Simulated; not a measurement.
# H₂O₂ (triplet): wB97M-V, HSE06, B2PLYP, RPA-PBE over vertical spin and charge gaps and displaced geometries, cc-pVDZ

Aim: run H₂O₂ (triplet) with these functionals over vertical spin and charge gaps and displaced geometries, and hold them against the top wave-function level at the same points.

Program: an electronic-structure code, Gaussian basis. Level of theory: cc-pVDZ, all electrons in the functionals, frozen cores in the correlation of double hybrids and RPA. These are calculated values, not measurements.

Plan: wB97M-V, HSE06, B2PLYP, RPA-PBE, at charge 0, triplet; charge 0, singlet; charge 0, quintet; charge 1, doublet; charge 1, quartet; displaced geometry v1; displaced geometry v2 (not every functional at every point).

21 further runs of the same task are left out: 7 that didn't finish, 14 set aside as unsound or not needed.

## Step 1: What is computed

The geometry is a PBE0/def2-TZVP stationary point (not a proven minimum).

4 atoms, charge 0, spin multiplicity 3.

Atoms are counted from 1 here; the program's logs count them from 0.

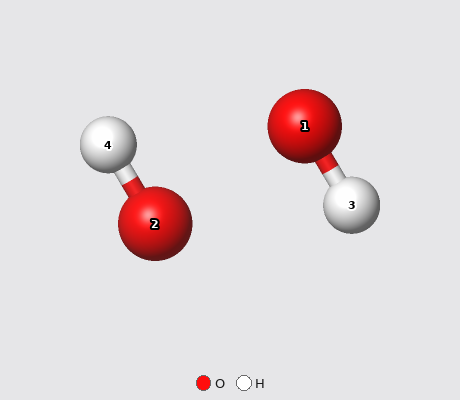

The structure; oxygen red, hydrogen white; atoms are numbered from 1 in the order of the file.

No dispersion term is added; wB97M-V holds VV10 nonlocal correlation. HSE06 is the plane-wave form.

The geometry shown and the zero of energy belong to the point charge 0, triplet. The yardstick, UCCSD(T), and other wave-function levels (R restricted, U unrestricted, valence and pair active spaces) come from earlier runs.

## Step 2: wB97M-V, charge 0, triplet

File in.yaml:

```yaml
crystal:
  periodic: [false, false, false]
  atoms:
    - {symbol: O, position_ang: [0.000000, -0.114833, 0.934723]}
    - {symbol: O, position_ang: [0.000000, 0.114833, -0.934723]}
    - {symbol: H, position_ang: [0.000000, 0.851694, 1.008223]}
    - {symbol: H, position_ang: [0.000000, -0.851694, -1.008223]}
basis:
  gaussian: {orbitals: cc-pVDZ}
magnetization: {spin_polarized: true, initial_magnetization: 2}
hamiltonian: {xc: {name: wB97M-V}}
output: {forces: true, orbitals: {seedname: orbitals}}
```

Run with:

```sh
$ dft run in.yaml --threads 1 --pin off --events-out ev --progress --plain --max-ram 2393MiB
```

The log of the run (excerpt; [...] marks lines left out):

```text
Functional definition: wB97M-V
  name "wB97M-V"
  cite "Mardirossian & Head-Gordon, J. Chem. Phys. 144, 214110 (2016) doi:10.1063/1.4952647"
  cite "Becke, J. Chem. Phys. 107, 8554 (1997) doi:10.1063/1.475007"
  cite "Vydrov & Van Voorhis, J. Chem. Phys. 133, 244103 (2010) doi:10.1063/1.3521275"
  # Of w^i u^j: cxij and so on, Table III.
[...]
  gx(w, u) = 1 - cx + cx01*u + cx10*w
  gss(w, u) = css00 + css04*u^4 + css10*w + css20*w^2 + css43*w^4*u^3
  gos(w, u) = cos00 + cos10*w + (cos20 + cos21*u)*w^2 + (cos60 + cos61*u)*w^6
[...]
      + integral(e_c_pw_mod_opposite_spin*gos(b97_w_opposite, b97_u_opposite)) + vv10(b, c)
351 factors; integrals over basis functions are off by at most 1.5e-3 eV
90 factors; integrals over basis functions are off by at most 2.0e-5 eV
[...]
mean field -4120.26629980 eV, -151.4169937008 hartree, gradient 5.3e-7 eV, S^2 2.009589; 5 other end points of the search recorded, 0 dependent functions left out
[...]
reference -4120.26631998 eV, -151.4169944424 hartree; 10, 8 occupied and 28, 30 virtual orbitals, 351 factors
WARN: the results are in doubt because the forces break the atoms' symmetry
Total energy: -4120.26631998 eV, -151.4169944424 hartree
Atom 0 at     0.000000    -0.114833     0.934723 Å, force     0.000000    -0.367713    -0.129587 eV/Å
Atom 1 at     0.000000     0.114833    -0.934723 Å, force     0.000000     0.286628     0.168534 eV/Å
Atom 2 at     0.000000     0.851694     1.008223 Å, force     0.000000     0.360772    -0.019553 eV/Å
Atom 3 at     0.000000    -0.851694    -1.008223 Å, force     0.000000    -0.279687    -0.019394 eV/Å
Dipole moment:     0.000000     0.002256     0.056373 e Å
In doubt: the forces break the atoms' symmetry
```

It took 13 s on 1 thread of Arm Neoverse V2, shared host.

From the report: ⟨S²⟩ of the determinant 2.010 (pure triplet: 2.00). Mind the lines of doubt at the end of the log.

## Step 3: wB97M-V, charge 0, singlet

Changes to in.yaml since step 2:

```diff
@@ -9,4 +9,4 @@
   gaussian: {orbitals: cc-pVDZ}
-magnetization: {spin_polarized: true, initial_magnetization: 2}
+magnetization: {spin_polarized: true, initial_magnetization: 0}
 hamiltonian: {xc: {name: wB97M-V}}
-output: {forces: true, orbitals: {seedname: orbitals}}
+output: {orbitals: {seedname: orbitals}}
```

Launched as before.

The log of the run (excerpt; [...] marks lines left out):

```text
Functional definition: wB97M-V
  name "wB97M-V"
  cite "Mardirossian & Head-Gordon, J. Chem. Phys. 144, 214110 (2016) doi:10.1063/1.4952647"
  cite "Becke, J. Chem. Phys. 107, 8554 (1997) doi:10.1063/1.475007"
  cite "Vydrov & Van Voorhis, J. Chem. Phys. 133, 244103 (2010) doi:10.1063/1.3521275"
  # Of w^i u^j: cxij and so on, Table III.
[...]
  gx(w, u) = 1 - cx + cx01*u + cx10*w
  gss(w, u) = css00 + css04*u^4 + css10*w + css20*w^2 + css43*w^4*u^3
  gos(w, u) = cos00 + cos10*w + (cos20 + cos21*u)*w^2 + (cos60 + cos61*u)*w^6
[...]
      + integral(e_c_pw_mod_opposite_spin*gos(b97_w_opposite, b97_u_opposite)) + vv10(b, c)
351 factors; integrals over basis functions are off by at most 1.5e-3 eV
90 factors; integrals over basis functions are off by at most 2.0e-5 eV
[...]
mean field -4121.15900229 eV, -151.4497999122 hartree, gradient 2.8e-5 eV, S^2 0.227976; 5 other end points of the search recorded, 0 dependent functions left out
reference -4121.15902185 eV, -151.4498006312 hartree; 9, 9 occupied and 29, 29 virtual orbitals, 351 factors
Total energy: -4121.15902185 eV, -151.4498006312 hartree
```

It took 8 s on 1 thread of Arm Neoverse V2, shared host.

From the report: ⟨S²⟩ of the determinant 0.228 (pure singlet: 0.00).

From charge 0, triplet: -20.6 kcal/mol.

## Step 4: wB97M-V, charge 0, quintet

Changes to in.yaml since step 3:

```diff
@@ -9,3 +9,3 @@
   gaussian: {orbitals: cc-pVDZ}
-magnetization: {spin_polarized: true, initial_magnetization: 0}
+magnetization: {spin_polarized: true, initial_magnetization: 4}
 hamiltonian: {xc: {name: wB97M-V}}
```

Same command.

The log of the run (excerpt; [...] marks lines left out):

```text
Functional definition: wB97M-V
  name "wB97M-V"
  cite "Mardirossian & Head-Gordon, J. Chem. Phys. 144, 214110 (2016) doi:10.1063/1.4952647"
  cite "Becke, J. Chem. Phys. 107, 8554 (1997) doi:10.1063/1.475007"
  cite "Vydrov & Van Voorhis, J. Chem. Phys. 133, 244103 (2010) doi:10.1063/1.3521275"
  # Of w^i u^j: cxij and so on, Table III.
[...]
  gx(w, u) = 1 - cx + cx01*u + cx10*w
  gss(w, u) = css00 + css04*u^4 + css10*w + css20*w^2 + css43*w^4*u^3
  gos(w, u) = cos00 + cos10*w + (cos20 + cos21*u)*w^2 + (cos60 + cos61*u)*w^6
[...]
      + integral(e_c_pw_mod_opposite_spin*gos(b97_w_opposite, b97_u_opposite)) + vv10(b, c)
351 factors; integrals over basis functions are off by at most 1.5e-3 eV
90 factors; integrals over basis functions are off by at most 2.0e-5 eV
[...]
mean field -4112.78746859 eV, -151.1421517231 hartree, gradient 2.9e-5 eV, S^2 6.007373; 2 other end points of the search recorded, 0 dependent functions left out
reference -4112.78749304 eV, -151.1421526217 hartree; 11, 7 occupied and 27, 31 virtual orbitals, 351 factors
Total energy: -4112.78749304 eV, -151.1421526217 hartree
```

It took 3.3 s on 1 thread of Arm Neoverse V2, shared host.

From the report: ⟨S²⟩ of the determinant 6.007 (pure quintet: 6.00).

From charge 0, triplet: +172.5 kcal/mol.

## Step 5: wB97M-V, charge 1, doublet

Changes to in.yaml since step 4:

```diff
@@ -9,4 +9,5 @@
   gaussian: {orbitals: cc-pVDZ}
-magnetization: {spin_polarized: true, initial_magnetization: 4}
+total_charge: 1
+magnetization: {spin_polarized: true, initial_magnetization: 1}
 hamiltonian: {xc: {name: wB97M-V}}
-output: {orbitals: {seedname: orbitals}}
+output: {forces: true, orbitals: {seedname: orbitals}}
```

Same command.

The log of the run (excerpt; [...] marks lines left out):

```text
Functional definition: wB97M-V
  name "wB97M-V"
  cite "Mardirossian & Head-Gordon, J. Chem. Phys. 144, 214110 (2016) doi:10.1063/1.4952647"
  cite "Becke, J. Chem. Phys. 107, 8554 (1997) doi:10.1063/1.475007"
  cite "Vydrov & Van Voorhis, J. Chem. Phys. 133, 244103 (2010) doi:10.1063/1.3521275"
  # Of w^i u^j: cxij and so on, Table III.
[...]
  gx(w, u) = 1 - cx + cx01*u + cx10*w
  gss(w, u) = css00 + css04*u^4 + css10*w + css20*w^2 + css43*w^4*u^3
  gos(w, u) = cos00 + cos10*w + (cos20 + cos21*u)*w^2 + (cos60 + cos61*u)*w^6
[...]
      + integral(e_c_pw_mod_opposite_spin*gos(b97_w_opposite, b97_u_opposite)) + vv10(b, c)
349 factors; integrals over basis functions are off by at most 1.5e-3 eV
90 factors; integrals over basis functions are off by at most 2.0e-5 eV
[...]
mean field -4109.53574464 eV, -151.0226530720 hartree, gradient 5.5e-7 eV, S^2 1.122891; 8 other end points of the search recorded, 0 dependent functions left out
[...]
reference -4109.53576103 eV, -151.0226536746 hartree; 9, 8 occupied and 29, 30 virtual orbitals, 349 factors
WARN: the results are in doubt because the forces break the atoms' symmetry
Total energy: -4109.53576103 eV, -151.0226536746 hartree
Atom 0 at     0.000000    -0.114833     0.934723 Å, force    -0.040791    -1.059779    -3.324526 eV/Å
Atom 1 at     0.000000     0.114833    -0.934723 Å, force    -0.040791     0.537221     3.450075 eV/Å
Atom 2 at     0.000000     0.851694     1.008223 Å, force     0.040791     1.915565     0.562496 eV/Å
Atom 3 at     0.000000    -0.851694    -1.008223 Å, force     0.040791    -1.393007    -0.688046 eV/Å
Dipole moment:     0.009306     0.003635     0.171539 e Å
In doubt: the forces break the atoms' symmetry
```

Run time: 14 s. Hardware: 1 thread of Arm Neoverse V2, shared host.

From the report: ⟨S²⟩ of the determinant 1.123 (pure doublet: 0.75). Mind the lines of doubt at the end of the log.

From charge 0, triplet: +247.5 kcal/mol.

## Step 6: wB97M-V, charge 1, quartet

Changes to in.yaml since step 5:

```diff
@@ -10,4 +10,4 @@
 total_charge: 1
-magnetization: {spin_polarized: true, initial_magnetization: 1}
+magnetization: {spin_polarized: true, initial_magnetization: 3}
 hamiltonian: {xc: {name: wB97M-V}}
-output: {forces: true, orbitals: {seedname: orbitals}}
+output: {orbitals: {seedname: orbitals}}
```

Launched as before.

The log of the run (excerpt; [...] marks lines left out):

```text
Functional definition: wB97M-V
  name "wB97M-V"
  cite "Mardirossian & Head-Gordon, J. Chem. Phys. 144, 214110 (2016) doi:10.1063/1.4952647"
  cite "Becke, J. Chem. Phys. 107, 8554 (1997) doi:10.1063/1.475007"
  cite "Vydrov & Van Voorhis, J. Chem. Phys. 133, 244103 (2010) doi:10.1063/1.3521275"
  # Of w^i u^j: cxij and so on, Table III.
[...]
  gx(w, u) = 1 - cx + cx01*u + cx10*w
  gss(w, u) = css00 + css04*u^4 + css10*w + css20*w^2 + css43*w^4*u^3
  gos(w, u) = cos00 + cos10*w + (cos20 + cos21*u)*w^2 + (cos60 + cos61*u)*w^6
[...]
      + integral(e_c_pw_mod_opposite_spin*gos(b97_w_opposite, b97_u_opposite)) + vv10(b, c)
349 factors; integrals over basis functions are off by at most 1.5e-3 eV
90 factors; integrals over basis functions are off by at most 2.0e-5 eV
[...]
mean field -4109.43347812 eV, -151.0188948470 hartree, gradient 1.7e-5 eV, S^2 3.759847; 1 other end points of the search recorded, 0 dependent functions left out
reference -4109.43349510 eV, -151.0188954710 hartree; 10, 7 occupied and 28, 31 virtual orbitals, 349 factors
Total energy: -4109.43349510 eV, -151.0188954710 hartree
```

Run time: 2.8 s. Hardware: 1 thread of Arm Neoverse V2, shared host.

From the report: ⟨S²⟩ of the determinant 3.760 (pure quartet: 3.75).

From charge 0, triplet: +249.8 kcal/mol.

## Step 7: wB97M-V, displaced geometry v1

File in.yaml:

```yaml
crystal:
  periodic: [false, false, false]
  atoms:
    - {symbol: O, position_ang: [0.000644, -0.107937, 0.942272]}
    - {symbol: O, position_ang: [-0.000189, 0.105586, -0.938327]}
    - {symbol: H, position_ang: [0.047775, 0.901757, 0.962006]}
    - {symbol: H, position_ang: [-0.055002, -0.864445, -1.024637]}
basis:
  gaussian: {orbitals: cc-pVDZ}
magnetization: {spin_polarized: true, initial_magnetization: 2}
hamiltonian: {xc: {name: wB97M-V}}
output: {orbitals: {seedname: orbitals}}
```

The command is unchanged.

The log of the run (excerpt; [...] marks lines left out):

```text
Functional definition: wB97M-V
  name "wB97M-V"
  cite "Mardirossian & Head-Gordon, J. Chem. Phys. 144, 214110 (2016) doi:10.1063/1.4952647"
  cite "Becke, J. Chem. Phys. 107, 8554 (1997) doi:10.1063/1.475007"
  cite "Vydrov & Van Voorhis, J. Chem. Phys. 133, 244103 (2010) doi:10.1063/1.3521275"
  # Of w^i u^j: cxij and so on, Table III.
[...]
  gx(w, u) = 1 - cx + cx01*u + cx10*w
  gss(w, u) = css00 + css04*u^4 + css10*w + css20*w^2 + css43*w^4*u^3
  gos(w, u) = cos00 + cos10*w + (cos20 + cos21*u)*w^2 + (cos60 + cos61*u)*w^6
[...]
      + integral(e_c_pw_mod_opposite_spin*gos(b97_w_opposite, b97_u_opposite)) + vv10(b, c)
351 factors; integrals over basis functions are off by at most 1.6e-3 eV
90 factors; integrals over basis functions are off by at most 2.1e-5 eV
[...]
mean field -4120.24222636 eV, -151.4161090184 hartree, gradient 5.7e-6 eV, S^2 2.009464; 4 other end points of the search recorded, 0 dependent functions left out
reference -4120.24224686 eV, -151.4161097716 hartree; 10, 8 occupied and 28, 30 virtual orbitals, 351 factors
Total energy: -4120.24224686 eV, -151.4161097716 hartree
```

Run time: 9 s. Hardware: 1 thread of Arm Neoverse V2, shared host.

From the report: ⟨S²⟩ of the determinant 2.009 (pure triplet: 2.00).

From charge 0, triplet: +0.6 kcal/mol.

## Step 8: wB97M-V, displaced geometry v2

File in.yaml:

```yaml
crystal:
  periodic: [false, false, false]
  atoms:
    - {symbol: O, position_ang: [0.080319, -0.115709, 0.928528]}
    - {symbol: O, position_ang: [-0.084555, 0.122331, -0.929325]}
    - {symbol: H, position_ang: [-0.007935, 0.826768, 1.005441]}
    - {symbol: H, position_ang: [0.075174, -0.931889, -0.992791]}
basis:
  gaussian: {orbitals: cc-pVDZ}
magnetization: {spin_polarized: true, initial_magnetization: 2}
hamiltonian: {xc: {name: wB97M-V}}
output: {orbitals: {seedname: orbitals}}
```

Same command.

The log of the run (excerpt; [...] marks lines left out):

```text
Functional definition: wB97M-V
  name "wB97M-V"
  cite "Mardirossian & Head-Gordon, J. Chem. Phys. 144, 214110 (2016) doi:10.1063/1.4952647"
  cite "Becke, J. Chem. Phys. 107, 8554 (1997) doi:10.1063/1.475007"
  cite "Vydrov & Van Voorhis, J. Chem. Phys. 133, 244103 (2010) doi:10.1063/1.3521275"
  # Of w^i u^j: cxij and so on, Table III.
[...]
  gx(w, u) = 1 - cx + cx01*u + cx10*w
  gss(w, u) = css00 + css04*u^4 + css10*w + css20*w^2 + css43*w^4*u^3
  gos(w, u) = cos00 + cos10*w + (cos20 + cos21*u)*w^2 + (cos60 + cos61*u)*w^6
[...]
      + integral(e_c_pw_mod_opposite_spin*gos(b97_w_opposite, b97_u_opposite)) + vv10(b, c)
350 factors; integrals over basis functions are off by at most 1.8e-3 eV
90 factors; integrals over basis functions are off by at most 1.9e-5 eV
[...]
mean field -4120.08384442 eV, -151.4102885892 hartree, gradient 6.9e-6 eV, S^2 2.010149; 4 other end points of the search recorded, 0 dependent functions left out
reference -4120.08386507 eV, -151.4102893483 hartree; 10, 8 occupied and 28, 30 virtual orbitals, 350 factors
Total energy: -4120.08386507 eV, -151.4102893483 hartree
```

It took 6.5 s on 1 thread of Arm Neoverse V2, shared host.

From the report: ⟨S²⟩ of the determinant 2.010 (pure triplet: 2.00).

From charge 0, triplet: +4.2 kcal/mol.

## Step 9: HSE06, charge 0, triplet

File in.yaml:

```yaml
crystal:
  periodic: [false, false, false]
  atoms:
    - {symbol: O, position_ang: [0.000000, -0.114833, 0.934723]}
    - {symbol: O, position_ang: [0.000000, 0.114833, -0.934723]}
    - {symbol: H, position_ang: [0.000000, 0.851694, 1.008223]}
    - {symbol: H, position_ang: [0.000000, -0.851694, -1.008223]}
basis:
  gaussian: {orbitals: cc-pVDZ}
magnetization: {spin_polarized: true, initial_magnetization: 2}
hamiltonian: {xc: {name: HSE06}}
```

The command is unchanged.

The log of the run (excerpt; [...] marks lines left out):

```text
Functional definition: HSE06
  name "HSE06"
  cite "Heyd, Scuseria & Ernzerhof, J. Chem. Phys. 118, 8207 (2003) doi:10.1063/1.1564060"
  cite "Krukau, Vydrov, Izmaylov & Scuseria, J. Chem. Phys. 125, 224106 (2006) doi:10.1063/1.2404663"
  cite "Heyd & Scuseria, J. Chem. Phys. 120, 7274 (2004) doi:10.1063/1.1668634"
  cite "Ernzerhof & Perdew, J. Chem. Phys. 109, 3313 (1998) doi:10.1063/1.476928"
  cite "Perdew, Burke & Ernzerhof, Phys. Rev. Lett. 77, 3865 (1996) doi:10.1103/PhysRevLett.77.3865"
  parent pbe
[...]
  # The whole range is PBE's own exchange, as in plane waves. The composition of these papers is wPBEh.
[...]
351 factors; integrals over basis functions are off by at most 1.5e-3 eV
34 factors; integrals over basis functions are off by at most 1.3e-6 eV
[...]
mean field -4117.36682236 eV, -151.3104398702 hartree, gradient 7.5e-7 eV, S^2 2.009799; 2 other end points of the search recorded, 0 dependent functions left out
reference -4117.36683871 eV, -151.3104404712 hartree; 10, 8 occupied and 28, 30 virtual orbitals, 351 factors
Total energy: -4117.36683871 eV, -151.3104404712 hartree
```

Run time: 1.4 s. Hardware: 1 thread of Arm Neoverse V2, shared host.

From the report: ⟨S²⟩ of the determinant 2.010 (pure triplet: 2.00).

## Step 10: HSE06, displaced geometry v2

File in.yaml:

```yaml
crystal:
  periodic: [false, false, false]
  atoms:
    - {symbol: O, position_ang: [0.080319, -0.115709, 0.928528]}
    - {symbol: O, position_ang: [-0.084555, 0.122331, -0.929325]}
    - {symbol: H, position_ang: [-0.007935, 0.826768, 1.005441]}
    - {symbol: H, position_ang: [0.075174, -0.931889, -0.992791]}
basis:
  gaussian: {orbitals: cc-pVDZ}
magnetization: {spin_polarized: true, initial_magnetization: 2}
hamiltonian: {xc: {name: HSE06}}
```

Launched as before.

The log of the run (excerpt; [...] marks lines left out):

```text
Functional definition: HSE06
  name "HSE06"
  cite "Heyd, Scuseria & Ernzerhof, J. Chem. Phys. 118, 8207 (2003) doi:10.1063/1.1564060"
  cite "Krukau, Vydrov, Izmaylov & Scuseria, J. Chem. Phys. 125, 224106 (2006) doi:10.1063/1.2404663"
  cite "Heyd & Scuseria, J. Chem. Phys. 120, 7274 (2004) doi:10.1063/1.1668634"
  cite "Ernzerhof & Perdew, J. Chem. Phys. 109, 3313 (1998) doi:10.1063/1.476928"
  cite "Perdew, Burke & Ernzerhof, Phys. Rev. Lett. 77, 3865 (1996) doi:10.1103/PhysRevLett.77.3865"
  parent pbe
[...]
  # The whole range is PBE's own exchange, as in plane waves. The composition of these papers is wPBEh.
[...]
350 factors; integrals over basis functions are off by at most 1.8e-3 eV
34 factors; integrals over basis functions are off by at most 1.5e-6 eV
[...]
mean field -4117.17476983 eV, -151.3033820699 hartree, gradient 1.3e-5 eV, S^2 2.010377; 4 other end points of the search recorded, 0 dependent functions left out
reference -4117.17478643 eV, -151.3033826801 hartree; 10, 8 occupied and 28, 30 virtual orbitals, 350 factors
Total energy: -4117.17478643 eV, -151.3033826801 hartree
```

Run time: 1.8 s. Hardware: 1 thread of Arm Neoverse V2, shared host.

From the report: ⟨S²⟩ of the determinant 2.010 (pure triplet: 2.00).

From charge 0, triplet: +4.4 kcal/mol.

## Step 11: B2PLYP, charge 0, triplet

File in.yaml:

```yaml
crystal:
  periodic: [false, false, false]
  atoms:
    - {symbol: O, position_ang: [0.000000, -0.114833, 0.934723]}
    - {symbol: O, position_ang: [0.000000, 0.114833, -0.934723]}
    - {symbol: H, position_ang: [0.000000, 0.851694, 1.008223]}
    - {symbol: H, position_ang: [0.000000, -0.851694, -1.008223]}
basis:
  gaussian: {orbitals: cc-pVDZ}
magnetization: {spin_polarized: true, initial_magnetization: 2}
hamiltonian: {xc: {name: B2PLYP}}
correlation: {electrons: outside_noble_gas}
```

The command is unchanged.

The log of the run (excerpt; [...] marks lines left out):

```text
Functional definition: B2PLYP
  name "B2PLYP"
  cite "Grimme, J. Chem. Phys. 124, 034108 (2006) doi:10.1063/1.2148954"
  cite "Becke, Phys. Rev. A 38, 3098 (1988) doi:10.1103/PhysRevA.38.3098"
  cite "Lee, Yang & Parr, Phys. Rev. B 37, 785 (1988) doi:10.1103/PhysRevB.37.785"
[...]
351 factors; integrals over basis functions are off by at most 1.5e-3 eV
[...]
mean field -4115.18500007 eV, -151.2302593801 hartree, gradient 3.4e-6 eV, S^2 2.009984; 5 other end points of the search recorded, 0 dependent functions left out
2 core orbitals not correlated: weight in the atoms' cores, before any rotation towards them, 1.000 or more for the frozen orbitals, at most 0.000 for the correlated occupied ones
reference -4115.18507793 eV, -151.2302622412 hartree; 8, 6 occupied and 28, 30 virtual orbitals, 351 factors
second order -10.68092290 eV of doubles, -0.00000000 eV of singles
Total energy: -4118.06892711 eV, -151.3362417440 hartree
```

Run time: 3.1 s. Hardware: 1 thread of Arm Neoverse V2, shared host.

From the report: ⟨S²⟩ of the determinant 2.010 (pure triplet: 2.00).

## Step 12: B2PLYP, charge 0, singlet

Changes to in.yaml since step 11:

```diff
@@ -9,3 +9,3 @@
   gaussian: {orbitals: cc-pVDZ}
-magnetization: {spin_polarized: true, initial_magnetization: 2}
+magnetization: {spin_polarized: true, initial_magnetization: 0}
 hamiltonian: {xc: {name: B2PLYP}}
```

Same command.

The log of the run (excerpt; [...] marks lines left out):

```text
Functional definition: B2PLYP
  name "B2PLYP"
  cite "Grimme, J. Chem. Phys. 124, 034108 (2006) doi:10.1063/1.2148954"
  cite "Becke, Phys. Rev. A 38, 3098 (1988) doi:10.1103/PhysRevA.38.3098"
  cite "Lee, Yang & Parr, Phys. Rev. B 37, 785 (1988) doi:10.1103/PhysRevB.37.785"
[...]
351 factors; integrals over basis functions are off by at most 1.5e-3 eV
[...]
mean field -4115.95228083 eV, -151.2584564280 hartree, gradient 3.3e-6 eV, S^2 0.619911; 9 other end points of the search recorded, 0 dependent functions left out
2 core orbitals not correlated: weight in the atoms' cores, before any rotation towards them, 1.000 or more for the frozen orbitals, at most 0.000 for the correlated occupied ones
reference -4115.95236040 eV, -151.2584593518 hartree; 7, 7 occupied and 29, 29 virtual orbitals, 351 factors
second order -10.91839916 eV of doubles, -0.00000000 eV of singles
Total energy: -4118.90032817 eV, -151.3667951692 hartree
```

Wall time 2.9 s (1 thread of Arm Neoverse V2, shared host).

From the report: ⟨S²⟩ of the determinant 0.620 (pure singlet: 0.00). The determinant is far from a pure spin state, so its energy mixes those of several spin states (harmless only where they are near-degenerate, as at dissociation).

From charge 0, triplet: -19.2 kcal/mol.

[end of part 1 of 2]
